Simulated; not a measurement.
# TlCl: infrared lines

TlCl (space group Cmcm, No. 63), with a = 4.094 Å, b = 11.586 Å and c = 4.569 Å. The modes were computed with LDA by linear response, at the computed lattice constants. Each line is drawn with a width of 4 cm⁻¹, chosen for the plot; the lines are those of transverse modes, and the longitudinal ones of polar modes lie higher.

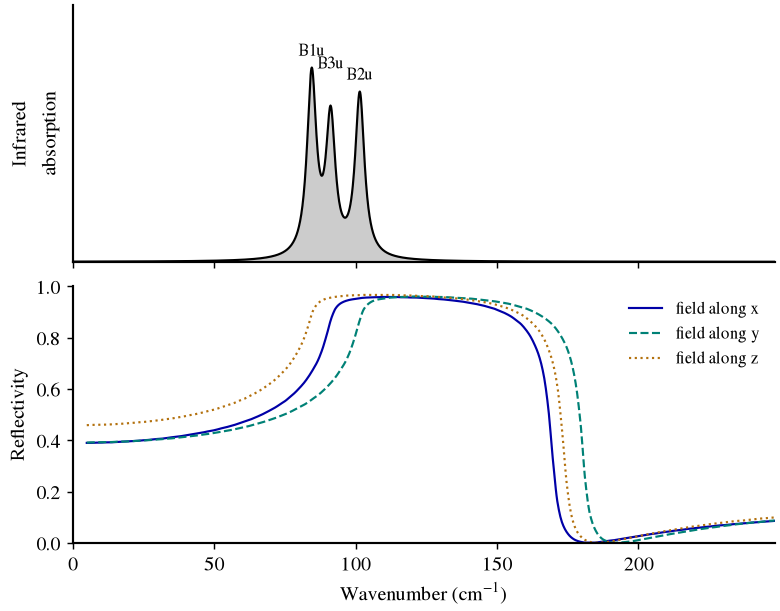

Of the 12 modes at the zone centre three are acoustic. The other 9 lie at nine frequencies. In the infrared spectrum the B1u mode at 84.5 cm⁻¹ is the strongest. With the field along x more than 80 % of the light is reflected from about 90 to 160 cm⁻¹: the reststrahlen band. The reflectivity treats each mode as an oscillator whose damping is assumed to be 2 % of its frequency.

```
frequency (cm⁻¹)  modes  infrared (strongest = 100)
            23.7      1                           0
            44.9      1                           0
            59.3      1                           0
            84.5      1                         100
            91.2      1                          75
           101.5      1                          90
           108.4      1                           0
           109.8      1                           0
           123.8      1                           0
```

This is not the usual form of TlCl, which has the space group Pm3̄m.

Run time: 3.4 min on 2 threads of Intel Xeon Platinum 8559C (Emerald Rapids), shared host (DFPT phonons, LDA, TlCl, 4 atoms, k-mesh 8×8×6, cutoff 420 eV).
